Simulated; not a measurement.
# Structure of Cr₂HgS₄

Cr₂HgS₄, tetragonal, space group I4₁/amd (No. 141), a = 7.110 Å and c = 10.009 Å. Cell and atoms were relaxed with LDA.

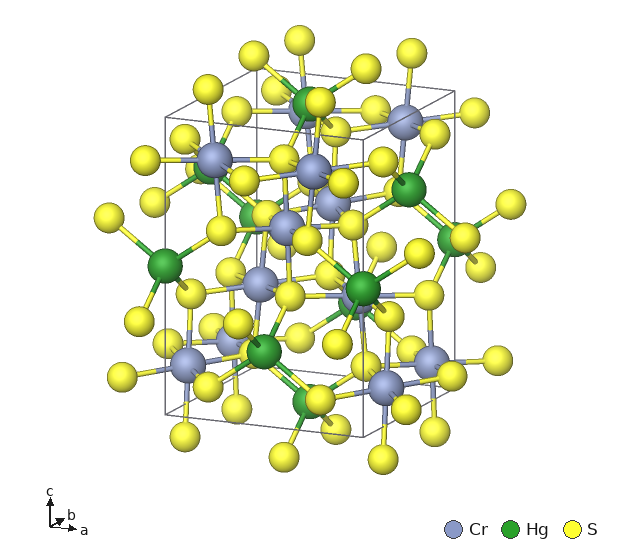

The frame is the conventional cell. Atoms beyond the cell are drawn where they complete the neighbours of those inside.

**By how many S atoms is Cr surrounded, and in which shape?** Six S, at the corners of a distorted octahedron, 2.36 Å away.

**By how many S atoms is Hg surrounded, and in which shape?** Four S, at the corners of a regular tetrahedron, 2.45 Å away.

**And seen from S: to which atoms is it bound?** To three Cr and one Hg.

The run says nothing on whether this crystal structure is the stable one.

Cost of the run (cell relaxation, LDA, spin-polarised, Cr2HgS4, 14 atoms, k-mesh 4×4×4, cutoff 1278.9 eV): 7.6 min of wall time on 8 threads of Arm Neoverse V1, shared host.
